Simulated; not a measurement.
## KTaO3 (Pm-3m): gap on mesh against volume, fitted and tested on a withheld row

System: KTaO3 (Pm-3m), 3 O, 1 K and 1 Ta in the cell. From the study “Phonons of KTaO3 (Pm-3m) against volume”.

Method: DFT LDA, scalar-relativistic, plane waves, PAW; PAW set soft_1. Settings shared by all rows: cutoff 420 eV, 8×8×8 k-mesh. Spin-orbit coupling is left out, which can matter for the heavy elements here. The PAW files were made for PBE; the program adapts parts of them to the functional of the run, but their partial waves stay those of PBE, an approximation that was not tested in this session. Only the zone centre was solved, so an instability at another wavevector cannot show here.

Each row is one cell with its response, relaxed at fixed volume as far as symmetry leaves anything free; energies are extrapolated to zero smearing, and E0 is that at rest; imaginary frequencies occur in the series; shape and atoms are relaxed in each cell where symmetry leaves them free.

Computed values, one withheld:

```csv
volume (Å³/atom),gap on mesh (eV)
11.105,2.3377
11.352,2.2986
11.598,2.2587
11.845,2.2182
12.092,2.1787
12.215,2.1583
12.339,2.1378
12.585,2.0968
12.832,2.0568
13.079,?
```

What gap on mesh should the row at volume = 13.079 Å³/atom hold? Fit a suitable law to the other rows.

**Law.** While the same band edges bound the gap, it moves smoothly with the deformation; a parabola in u = ln(V/12.215) holds the slope and its change. In symbols, E_g = c0 + c1 u + c2 u², with gap on mesh in eV.

**Fit.** Least squares on 9 rows gives c0 = 2.15817, c1 = -2.0025 and c2 = -1.22215.

| volume (Å³/atom) | u | computed | fit | computed − fit |
| --- | --- | --- | --- | --- |
| 11.105 | -0.095269 | 2.3377 | 2.33785 | -0.00015 |
| 11.352 | -0.073271 | 2.2986 | 2.29833 | 0.00027 |
| 11.598 | -0.051832 | 2.2587 | 2.25868 | 0.00002 |
| 11.845 | -0.030759 | 2.2182 | 2.21861 | -0.00041 |
| 12.092 | -0.010121 | 2.1787 | 2.17831 | 0.00039 |
| 12.215 | 0 | 2.1583 | 2.15817 | 0.00013 |
| 12.339 | 0.0101 | 2.1378 | 2.13782 | -0.00002 |
| 12.585 | 0.029841 | 2.0968 | 2.09733 | -0.00053 |
| 12.832 | 0.049277 | 2.0568 | 2.05652 | 0.00028 |

The slope at u = 0 is -2 eV per unit of ln V, the volume deformation potential of the gap.

**Prediction.** At volume = 13.079 Å³/atom, u = 0.068343, so the law predicts 2.01560 eV. The computed value is 2.0159 eV, 0.00030 above the prediction (under 0.1 % of it). The row lies beyond the fitted rows, so this is an extrapolation. The miss is about equal to the rms residual of the fit, 0.00029.

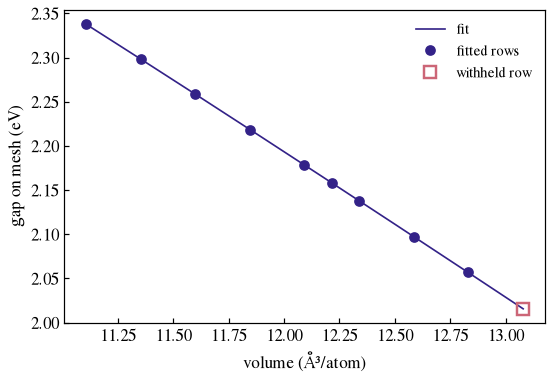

The rows, the fitted law and the withheld row.

Measured cost of this study's runs, whether or not they are used above (LDA, KTaO3, 5 atoms, k-mesh 8×8×8, cutoff 420 eV), all on 8 threads of Arm Neoverse N1, shared host:

| run | runs | wall time |
| --- | --- | --- |
| cell relaxation | 2 | 2.4 to 7.3 s each |
| DFPT phonons and Raman tensors | 1 | 1.7 min |
| SCF | 9 | 1.2 to 1.4 s each |
| DFPT phonons | 9 | 45 to 53 s each |

[Logs are printed without paths, hosts, clocks, repeated set-up lines and the standing remarks that a program may print on its own settings, such as how far it seeks lower states.]

[Hosts, paths, dates, database ids (printed as entryN), source tags and the programs' standing remarks are cut or masked in the printed files.]
